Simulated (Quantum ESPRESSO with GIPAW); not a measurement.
# Reading a static ¹⁰⁹Ag powder pattern: Ag₃SI

Ag₃SI (space group Pm3̄m, No. 221). Shieldings were computed by the GIPAW method with PBE in Quantum ESPRESSO, after the atoms had been relaxed in the given cell. The plot shows what the Ag site would give in a powder that doesn't spin, from the shielding tensor alone; couplings to other nuclei are left out, and 33 ppm of broadening is added. No reference line is used, so all values count from the isotropic shift.

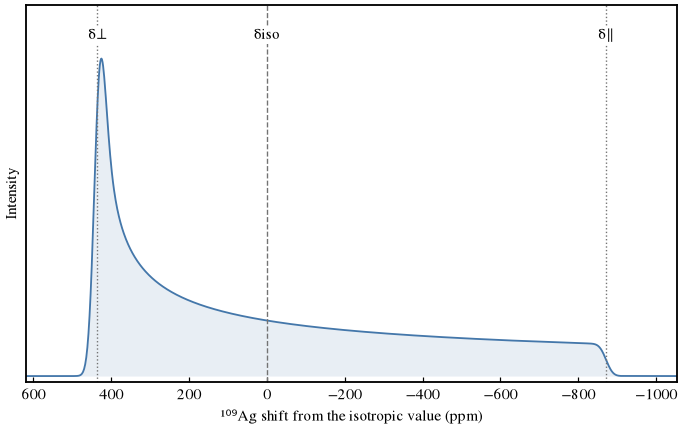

Each Ag atom has two S at 2.44 Å. Two of the three principal shifts coincide, so the pattern has one high edge at δ⊥ = 435.9 ppm, where the field lies across the unique axis, and runs out at δ∥ = −871.9 ppm, where it lies along it. Far more crystallites have the axis across the field than along it, which is why the edge at δ⊥ is the high one. The span is 1307.8 ppm and the skew 1.00. Fast spinning at the magic angle would gather all this into one line at zero, the mean of the three. Spin–orbit coupling, which iodine would call for, is left out.

Wall times in the study that this comes from, which may hold more runs than are used here (PBE, Ag3SI, 5 atoms, k-mesh 5×5×5, cutoff 55 Ry), all on 2 MPI ranks of Arm Neoverse V2, shared host:

| program | run | wall time |
| --- | --- | --- |
| Quantum ESPRESSO's pw.x | SCF | 37 s |
| Quantum ESPRESSO's gipaw.x | NMR shieldings | 6.3 min |

Each time is that of one step. Some steps read the files of earlier runs, which need not all be listed here.

[This study's Quantum ESPRESSO runs used a patched development version (8.0dev).]
